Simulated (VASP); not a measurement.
# YAlNi with SCAN: from relaxation to properties, part 4 of 6

Aim: relax YAlNi with SCAN, compute its properties on that cell and hold them against experiment. The start is a computed cell from the Materials Project.

VASP 6.6.1; SCAN, spin-polarised from a ferromagnetic start; plane waves and PAW (Y_sv, Al, Ni).

So far. Step 4 (Band structure (SCAN)): There is no gap at this level. Step 4 (Band structure (SCAN)): Of the bands kept, 6 cross the Fermi level on this path.

### Step 5. Density of states (SCAN)

Here the states are counted by energy and projected on the atoms. The mesh is finer than in the run before.

INCAR reads:

```
SYSTEM = YAlNi
PREC = Accurate
ENCUT = 400
EDIFF = 1E-06
NELM = 100
ISMEAR = -5
SIGMA = 0.2
LREAL = .FALSE.
ALGO = Normal
METAGGA = SCAN
LASPH = .TRUE.
NBANDS = 64
ISPIN = 2
MAGMOM = 0 0 0 0 0 0 1 1 1
LMAXMIX = 4
LORBIT = 11
LWAVE = .FALSE.
LCHARG = .FALSE.
KPAR = 8
NEDOS = 2001
```

POSCAR reads:

```
YAlNi
1.0
    6.9514877421      0.0000000000      0.0000000000
   -3.4757438711      6.0201649788      0.0000000000
    0.0000000000      0.0000000000      3.8350348198
Y Al Ni
3 3 3
Direct
    0.0000000000      0.5827912795      0.0000000000
    0.5827912795      0.0000000000      0.0000000000
    0.4172087205      0.4172087205      0.0000000000
    0.2339160133      0.0000000000      0.5000000000
    0.7660839867      0.7660839867      0.5000000000
    0.0000000000      0.2339160133      0.5000000000
    0.6666666700      0.3333333300      0.5000000000
    0.0000000000      0.0000000000      0.0000000000
    0.3333333300      0.6666666700      0.5000000000
```

KPOINTS reads:

```
Automatic mesh
0
Gamma
6 6 9
0 0 0
```

The projector-augmented-wave data sets are Y_sv, Al and Ni (PBE family, release 64).

On the command line:

```console
$ mpirun -np 8 vasp_std
```

Log:

```text
[... set-up lines as in an earlier step ...]
 entering main loop
       N       E                     dE             d eps       ncg     rms          rms(c)
DAV:   1     0.357596954121E+03    0.35760E+03   -0.24896E+04  8960   0.984E+02
DAV:   2    -0.125588951035E+03   -0.48319E+03   -0.45096E+03  9200   0.289E+02
DAV:   3    -0.173942319157E+03   -0.48353E+02   -0.45259E+02 11928   0.860E+01
DAV:   4    -0.180100787514E+03   -0.61585E+01   -0.58668E+01 15608   0.215E+01
DAV:   5    -0.180251249849E+03   -0.15046E+00   -0.15026E+00 11424   0.367E+00    0.723E+01
DAV:   6    -0.185181003149E+03   -0.49298E+01   -0.12149E+02 12144   0.109E+02    0.498E+01
DAV:   7    -0.161135958099E+03    0.24045E+02   -0.69133E+01 11912   0.706E+01    0.329E+01
DAV:   8    -0.164788076273E+03   -0.36521E+01   -0.11458E+01 13336   0.383E+01    0.334E+01
DAV:   9    -0.161583995708E+03    0.32041E+01   -0.13876E+01 12104   0.369E+01    0.169E+01
DAV:  10    -0.161352863810E+03    0.23113E+00   -0.74062E+00 11568   0.201E+01    0.102E+01
DAV:  11    -0.161141151608E+03    0.21171E+00   -0.64062E-01 11200   0.591E+00    0.808E+00
DAV:  12    -0.160969793703E+03    0.17136E+00   -0.13333E-01 12488   0.321E+00    0.484E+00
DAV:  13    -0.160878971086E+03    0.90823E-01   -0.85583E-02 12784   0.249E+00    0.230E+00
DAV:  14    -0.160857292929E+03    0.21678E-01   -0.53281E-02 13224   0.187E+00    0.618E-01
DAV:  15    -0.160861161598E+03   -0.38687E-02   -0.15417E-02  9952   0.587E-01    0.648E-01
DAV:  16    -0.160860701288E+03    0.46031E-03   -0.32465E-03 12616   0.466E-01    0.364E-01
DAV:  17    -0.160860829862E+03   -0.12857E-03   -0.15113E-03 10888   0.239E-01    0.109E-01
DAV:  18    -0.160860934937E+03   -0.10507E-03   -0.45353E-04 11024   0.129E-01    0.104E-01
DAV:  19    -0.160861020471E+03   -0.85534E-04   -0.13053E-04 11616   0.724E-02    0.610E-02
DAV:  20    -0.160861041412E+03   -0.20940E-04   -0.41376E-05 12096   0.394E-02    0.373E-02
DAV:  21    -0.160860991473E+03    0.49938E-04   -0.20378E-05 12160   0.373E-02    0.151E-02
DAV:  22    -0.160861002646E+03   -0.11172E-04   -0.60657E-06 10272   0.187E-02    0.120E-02
DAV:  23    -0.160860988195E+03    0.14451E-04   -0.21212E-06  7384   0.123E-02    0.679E-03
DAV:  24    -0.160860990709E+03   -0.25146E-05   -0.60673E-07  6048   0.469E-03    0.286E-03
DAV:  25    -0.160860987667E+03    0.30427E-05   -0.33600E-07  5680   0.519E-03    0.214E-03
DAV:  26    -0.160860988192E+03   -0.52525E-06   -0.85420E-08  5496   0.189E-03
   1 F= -.16086099E+03 E0= -.16086099E+03  d E =0.000000E+00  mag=    -0.0004
 -----------------------------------------------------------------------------
|                                                                             |
|           W    W    AA    RRRRR   N    N  II  N    N   GGGG   !!!           |
|           W    W   A  A   R    R  NN   N  II  NN   N  G    G  !!!           |
|           W    W  A    A  R    R  N N  N  II  N N  N  G       !!!           |
|           W WW W  AAAAAA  RRRRR   N  N N  II  N  N N  G  GGG   !            |
|           WW  WW  A    A  R   R   N   NN  II  N   NN  G    G                |
|           W    W  A    A  R    R  N    N  II  N    N   GGGG   !!!           |
|                                                                             |
|     Tetrahedron method does not include variations of the Fermi             |
|     occupations, so forces and stress will be inaccurate. We suggest        |
|     using a different smearing scheme ISMEAR = 1 or 2 for metals in         |
|     relaxations.                                                            |
|                                                                             |
 -----------------------------------------------------------------------------
```

Run time: 6.1 min. Hardware: 8 MPI ranks of AMD EPYC 9R45, shared host; peak memory 4.5 GiB.

Parts of OUTCAR (step 5):

```text
   k-points           NKPTS =     35   k-points in BZ     NKDIM =     35   number of bands    NBANDS=     64

   NELECT =      72.0000    total number of electrons

 E-fermi :   6.0706

 spin component 1
 k-point     1 :       0.0000    0.0000    0.0000
  band No.  band energies     occupation
    ...
     30       4.3178      1.00000
     31       4.6374      1.00000
     32       4.6375      1.00000
     33       4.7092      1.00000
     34       4.7092      1.00000
     35       7.0170     -0.16468
     36       7.0208      0.00000
     37       7.2821      0.00000
     38       7.2821      0.00000
     39       7.3111      0.00000
    ...

 k-point     2 :       0.1667    0.0000    0.0000
  band No.  band energies     occupation
    ...
     30       4.3601      1.00000
     31       4.4676      1.00000
     32       4.5028      1.00000
     33       4.9703      1.00000
     34       5.0490      1.00000
     35       6.7882     -0.24911
     36       6.8206      0.00000
     37       7.0591      0.00000
     38       7.1553      0.00000
     39       7.3560      0.00000
    ...

  Total       -0.1822159     -0.1822159      0.0935246      0.0000000      0.0000000     -0.0000000
  in kB       -1.8190362     -1.8190362      0.9336433      0.0000000      0.0000000     -0.0000000
  external PRESSURE =      -0.9014764 kB  Pullay stress =       0.0000000 kB

 POSITION                                       TOTAL-FORCE (eV/Angst)
 -----------------------------------------------------------------------------------
     -2.02563      3.50850      0.00000        -0.005213      0.009029     -0.000000
      4.05127      0.00000      0.00000         0.010426     -0.000000     -0.000000
      1.45011      2.51167      0.00000        -0.005213     -0.009029     -0.000000
      1.62606      0.00000      1.91752         0.001992     -0.000000      0.000000
      2.66271      4.61195      1.91752        -0.000996     -0.001725      0.000000
     -0.81303      1.40821      1.91752        -0.000996      0.001725      0.000000
      3.47574      2.00672      1.91752         0.000000     -0.000000     -0.000000
      0.00000      0.00000      0.00000         0.000000     -0.000000     -0.000000
     -0.00000      4.01344      1.91752         0.000000     -0.000000     -0.000000
 -----------------------------------------------------------------------------------
    total drift:                               -0.000100     -0.000173      0.000006

  FREE ENERGIE OF THE ION-ELECTRON SYSTEM (eV)
  ---------------------------------------------------
  free  energy   TOTEN  =      -160.8609881919 eV

  energy  without entropy=     -160.8609881919  energy(sigma->0) =     -160.86098819

 magnetization (x)
# of ion       s       p       d       f       tot
--------------------------------------------------
    1       -0.000  -0.000  -0.000  -0.000  -0.000
    2       -0.000  -0.000  -0.000  -0.000  -0.000
    3       -0.000  -0.000  -0.000  -0.000  -0.000
    4       -0.000  -0.000   0.000   0.000  -0.000
    5       -0.000  -0.000   0.000   0.000  -0.000
    6       -0.000  -0.000   0.000   0.000  -0.000
    7        0.000  -0.000   0.000   0.000   0.000
    8       -0.000   0.000  -0.000   0.000  -0.000
    9        0.000  -0.000   0.000   0.000   0.000
--------------------------------------------------
tot         -0.000  -0.000  -0.000  -0.000  -0.000

[... 6 parts as in an earlier step ...]

[... 15 further parts left out ...]
```

With tetrahedra the forces and stress of a metal are not exact derivatives of the energy.

Numbers from this step:

```yaml
electronic_steps: 26
irreducible_k_points: 35
free_energy_toten: -160.8610 eV
fermi_energy: 6.071 eV
pressure: -0.09015 GPa
dos_at_the_fermi_level: 6.519 states/eV/cell
```

The density of states has structure finer than the step of the table below, so its rows give means over 1 eV, whole bins alone (the curve runs from -12.0 to 1.44 eV). Peaks (eV: height): total -4.9: 5.36, -2.8: 14.2, -2.0: 35.0, -1.8: 36.6; Ni d -1.8: 31.4; Y d -2.2: 1.56, -0.4: 1.18, 0.3: 1.45, 1.1: 1.73; Y p -2.2: 0.621, -1.8: 0.619, -0.1: 0.673, 0.3: 0.643; Ni p -1.5: 0.397, -0.4: 0.616, 0.3: 0.778, 1.1: 0.405.

States under -12.0 eV and over 1.4 eV are left out; both spin channels agree and are summed. Table of density of states by energy, zero at the Fermi level; means over each step; 7 of 9 lines; values in states/eV/cell:

| energy (eV) | total | Ni d | Y d | Y p | Ni p | Al p | Ni s |
| --- | --- | --- | --- | --- | --- | --- | --- |
| -10 | 0 | 0 | 0 | 0 | 0 | 0 | 0 |
| -9 | 0.0540 | 5.0e-4 | 1.9e-4 | 6.2e-4 | 1.8e-4 | 4.7e-4 | 0.00854 |
| -8 | 1.08 | 0.0139 | 0.00766 | 0.0338 | 0.0163 | 0.0168 | 0.152 |
| -7 | 0.918 | 0.0101 | 0.0222 | 0.0348 | 0.0496 | 0.0162 | 0.0635 |
| -6 | 1.38 | 0.0394 | 0.0286 | 0.0786 | 0.0391 | 0.0286 | 0.162 |
| -5 | 2.76 | 0.239 | 0.170 | 0.162 | 0.0872 | 0.0489 | 0.202 |
| -4 | 2.75 | 0.309 | 0.210 | 0.165 | 0.0634 | 0.158 | 0.449 |
| -3 | 7.53 | 3.33 | 0.628 | 0.308 | 0.139 | 0.312 | 0.332 |
| -2 | 22.4 | 17.7 | 0.895 | 0.420 | 0.198 | 0.217 | 0.209 |
| -1 | 5.90 | 2.85 | 0.521 | 0.276 | 0.366 | 0.210 | 0.120 |
| 0 | 6.27 | 1.35 | 1.19 | 0.517 | 0.644 | 0.345 | 0.0452 |

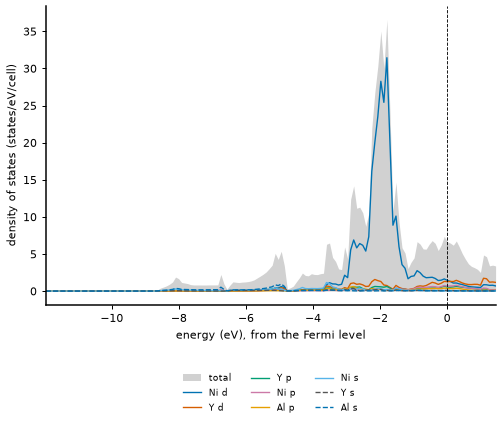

Density of states, plotted against energy.

The finer mesh and the other smearing move the Fermi level by -0.04 eV from the 4×4×6 run, a small shift, which tests the Fermi level alone. Of the states within 0.3 eV of the Fermi level, the largest shares in the PAW spheres are Ni d 21 %, Y d 19 % and Ni p 10 %. The rest lies in smaller channels or between the spheres.

### Step 6. Volume scan with SCAN, volume scale 0.94

An equation of state needs energies on both sides of the minimum, all on one mesh and cutoff.

INCAR: that of step 5 with these lines changed.

```diff
@@ -5,3 +5,3 @@
 NELM = 100
-ISMEAR = -5
+ISMEAR = 1
 SIGMA = 0.2
@@ -11,3 +11,3 @@
 LASPH = .TRUE.
-NBANDS = 64
+NBANDS = 51
 ISPIN = 2
@@ -19,2 +19,2 @@
 KPAR = 8
-NEDOS = 2001
+ISIF = 2
```

POSCAR: that of step 5 with these lines changed.

```diff
@@ -2,5 +2,5 @@
 1.0
-    6.9514877421      0.0000000000      0.0000000000
-   -3.4757438711      6.0201649788      0.0000000000
-    0.0000000000      0.0000000000      3.8350348198
+    6.8095808271      0.0000000000      0.0000000000
+   -3.4047904136      5.8972699854      0.0000000000
+    0.0000000000      0.0000000000      3.7567468359
 Y Al Ni
```

KPOINTS reads:

```
Automatic mesh
0
Gamma
4 4 6
0 0 0
```

On the command line:

```console
$ mpirun -np 8 vasp_std
```

Log:

```text
[... set-up lines as in an earlier step ...]
 entering main loop
       N       E                     dE             d eps       ncg     rms          rms(c)
DAV:   1     0.389037748527E+03    0.38904E+03   -0.26607E+04  3264   0.125E+03
DAV:   2    -0.125079353689E+03   -0.51412E+03   -0.49278E+03  3309   0.355E+02
DAV:   3    -0.173318543252E+03   -0.48239E+02   -0.45774E+02  4544   0.105E+02
DAV:   4    -0.180045623166E+03   -0.67271E+01   -0.65814E+01  5784   0.276E+01
DAV:   5    -0.180212693882E+03   -0.16707E+00   -0.16692E+00  4408   0.485E+00    0.784E+01
DAV:   6    -0.183891899680E+03   -0.36792E+01   -0.17181E+02  4148   0.137E+02    0.503E+01
DAV:   7    -0.161288952999E+03    0.22603E+02   -0.10106E+02  4461   0.944E+01    0.358E+01
DAV:   8    -0.161902726336E+03   -0.61377E+00   -0.13372E+01  4890   0.348E+01    0.219E+01
DAV:   9    -0.160937816881E+03    0.96491E+00   -0.57495E+00  4709   0.345E+01    0.146E+01
DAV:  10    -0.160627020996E+03    0.31080E+00   -0.14495E+00  4754   0.117E+01    0.831E+00
DAV:  11    -0.160824893758E+03   -0.19787E+00   -0.54823E-01  4618   0.679E+00    0.632E+00
DAV:  12    -0.160663315509E+03    0.16158E+00   -0.88137E-01  4304   0.950E+00    0.188E+00
DAV:  13    -0.160654913370E+03    0.84021E-02   -0.77342E-02  4185   0.194E+00    0.120E+00
DAV:  14    -0.160654572854E+03    0.34052E-03   -0.63042E-03  3965   0.450E-01    0.643E-01
DAV:  15    -0.160652851560E+03    0.17213E-02   -0.41137E-03  4617   0.599E-01    0.240E-01
DAV:  16    -0.160652750534E+03    0.10103E-03   -0.11314E-03  4490   0.207E-01    0.823E-02
DAV:  17    -0.160652736764E+03    0.13771E-04   -0.16804E-04  4185   0.836E-02    0.306E-02
DAV:  18    -0.160652815309E+03   -0.78545E-04   -0.58822E-05  3543   0.431E-02    0.223E-02
DAV:  19    -0.160652906148E+03   -0.90839E-04   -0.27238E-05  3507   0.304E-02    0.103E-02
DAV:  20    -0.160652906014E+03    0.13320E-06   -0.74410E-06  3434   0.181E-02
   1 F= -.16065291E+03 E0= -.16064534E+03  d E =-.227011E-01  mag=     0.0031
```

The job ended after 2.1 min (8 MPI ranks; peak memory 3.1 GiB).

From OUTCAR (step 6):

```text
   ENCUT  =  400.0 eV  29.40 Ry    5.42 a.u.  11.10 11.10  6.13*2*pi/ulx,y,z

   NELECT =      72.0000    total number of electrons

 E-fermi :   6.6406

 spin component 1
 k-point     1 :       0.0000    0.0000    0.0000
  band No.  band energies     occupation
    ...
     30       4.7035      1.00000
     31       5.0543      1.00000
     32       5.0544      1.00000
     33       5.1399      1.00000
     34       5.1401      1.00000
     35       7.5332     -0.00000
     36       7.6065     -0.00000
     37       7.8262     -0.00000
     38       7.8262     -0.00000
     39       7.8687     -0.00000
    ...

 k-point     2 :       0.2500    0.0000    0.0000
  band No.  band energies     occupation
    ...
     30       4.7463      1.00000
     31       4.8151      1.00000
     32       4.9313      1.00000
     33       5.6525      1.00000
     34       5.8861      1.00000
     35       6.9653     -0.02198
     36       7.2295     -0.00013
     37       7.5625     -0.00000
     38       7.6416     -0.00000
     39       7.9372     -0.00000
    ...

  Total        6.8529992      6.8529992      7.1227632     -0.0000000     -0.0000000     -0.0000000
  in kB       72.7793118     72.7793118     75.6442239     -0.0000000     -0.0000000     -0.0000000
  external PRESSURE =      73.7342825 kB  Pullay stress =       0.0000000 kB

 POSITION                                       TOTAL-FORCE (eV/Angst)
 -----------------------------------------------------------------------------------
     -1.98428      3.43688      0.00000         0.027410     -0.047476     -0.000000
      3.96856      0.00000      0.00000        -0.054821      0.000000     -0.000000
      1.42051      2.46039      0.00000         0.027410      0.047476     -0.000000
      1.59287      0.00000      1.87837         0.104326      0.000000     -0.000000
      2.60836      4.51780      1.87837        -0.052163     -0.090349      0.000000
     -0.79643      1.37947      1.87837        -0.052163      0.090349     -0.000000
      3.40479      1.96576      1.87837         0.000000     -0.000000     -0.000000
      0.00000      0.00000      0.00000         0.000000     -0.000000     -0.000000
     -0.00000      3.93151      1.87837         0.000000     -0.000000     -0.000000
 -----------------------------------------------------------------------------------
    total drift:                                0.000028      0.000048      0.000005

  FREE ENERGIE OF THE ION-ELECTRON SYSTEM (eV)
  ---------------------------------------------------
  free  energy   TOTEN  =      -160.6529060144 eV

  energy  without entropy=     -160.6302048910  energy(sigma->0) =     -160.64533897

[... 5 parts as in an earlier step ...]

[... 17 further parts left out ...]
```

The scan keeps the cell's shape and the fractional positions fixed.

This step gave:

| Property | Result |
| --- | --- |
| electronic steps | 20 |
| bands | 51 |
| irreducible k points | 16 |
| free energy (TOTEN) | -160.6529 eV |
| energy at zero smearing | -160.6453 eV |
| Fermi energy | 6.641 eV |
| pressure | 7.373 GPa |

Force by atom:

| atom | x (eV/Å) | y (eV/Å) | z (eV/Å) | size |
| --- | --- | --- | --- | --- |
| Y1 | 0.027 | -0.047 | 0.000 | 0.055 |
| Y2 | -0.055 | 0.000 | 0.000 | 0.055 |
| Y3 | 0.027 | 0.047 | 0.000 | 0.055 |
| Al4 | 0.104 | 0.000 | 0.000 | 0.104 |
| Al5 | -0.052 | -0.090 | 0.000 | 0.104 |
| Al6 | -0.052 | 0.090 | 0.000 | 0.104 |
| Ni7 | 0.000 | 0.000 | 0.000 | 0.000 |
| Ni8 | 0.000 | 0.000 | 0.000 | 0.000 |
| Ni9 | 0.000 | 0.000 | 0.000 | 0.000 |

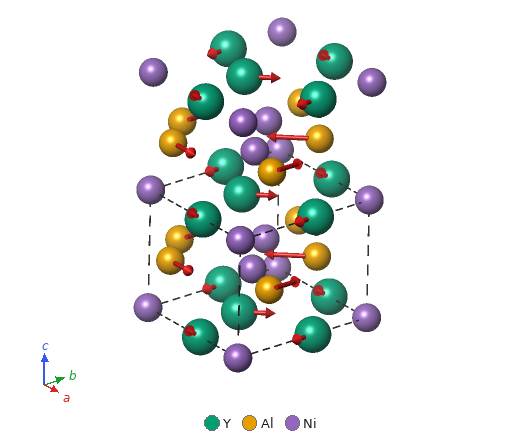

Force as arrows, the longest 0.104 eV/Å. 1×1×2 cells are drawn. Some periodic images of atoms are drawn too.

The pressure here is 7.37 GPa.

(Part 4 of 6 ends here.)

[Lines on the potential files, build, host, timing and source positions are cut from VASP's logs without a mark.]

[Logs are printed without paths, hosts, clocks, repeated set-up lines and the standing remarks that a program may print on its own settings, such as how far it seeks lower states.]

[Hosts, paths, dates, database ids (printed as entryN), source tags and the programs' standing remarks are cut or masked in the printed files.]

[A measured line is paired with the nearest computed mode of its activity, which favours agreement.]

[In band tables of VASP the shares of atoms and orbitals are scaled to a sum of 1 inside the atoms' spheres.]
